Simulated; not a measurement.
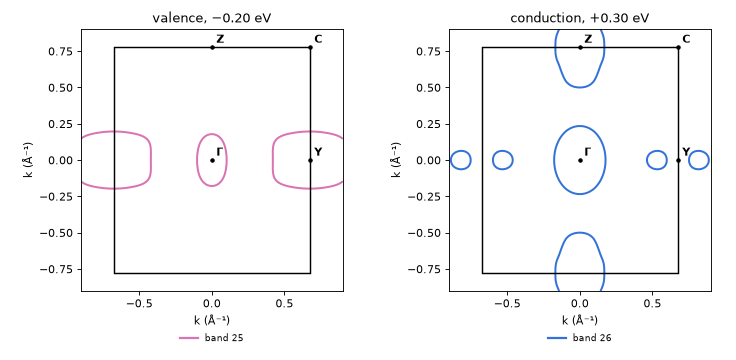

One free-standing Sn₂SeS layer cut from the bulk crystal (space group of the slab cell Pm): constant-energy contours at both band edges (energies from each edge).

Theory: DFT PBE, scalar-relativistic, plane waves, PAW; levels and slopes on a dense k mesh at the converged density. No spin polarisation. The levels come from a k mesh of 28×32×1 points. The geometry was not relaxed. The cell comes from a database of computed structures, not from a measurement.

Masses come from a second pass at points close to the extrema; at the energies drawn a band may no longer be parabolic.

Q: Is the gap direct or indirect, and how large does the calculation make it?

A: The gap is indirect, 1.40 eV at this level of theory, which underestimates gaps and can reorder valleys that lie close.

Q: Give the valleys and their effective masses.

A: Valence band (extrema up to 0.20 eV from the edge): two equivalent maxima on the Y–Γ line, principal masses 0.27 and 0.97 mₑ; one maximum at Γ, 0.14 eV below the edge, principal masses 0.61 and 2.06 mₑ. Band 25 forms the valence edge. The surfaces also take in Y, where this band lies 0.11 eV below its edge, so they needn't be separate pockets.
Conduction band (extrema up to 0.30 eV from the edge): two equivalent minima on the Γ–Z line, principal masses 0.23 and 0.38 mₑ; one minimum at Γ, 0.13 eV above the edge, principal masses 0.64 and 1.21 mₑ; two equivalent minima on the Y–Γ line, 0.22 eV above the edge, principal masses 0.19 and 0.21 mₑ. Band 26 forms the conduction edge. The surfaces also take in Z, where this band lies 0.06 eV above its edge, so they needn't be separate pockets.

Spin-orbit coupling, left out here, can change the gap, its kind, the place of the band edges and the masses, since the compound holds Sn and Se.

Cost: the run behind this (4 atoms in its input) needed 4.9 min (wall time) on one thread of Arm Neoverse V1, with a peak memory of 1.3 GiB. The command was `dft run input.yaml --threads 1 --pin off --max-ram 3072MiB --backend cpu --events-out ev --progress --plain --runs-dir out`. The host was shared, so the time is rough. The program was a development build.
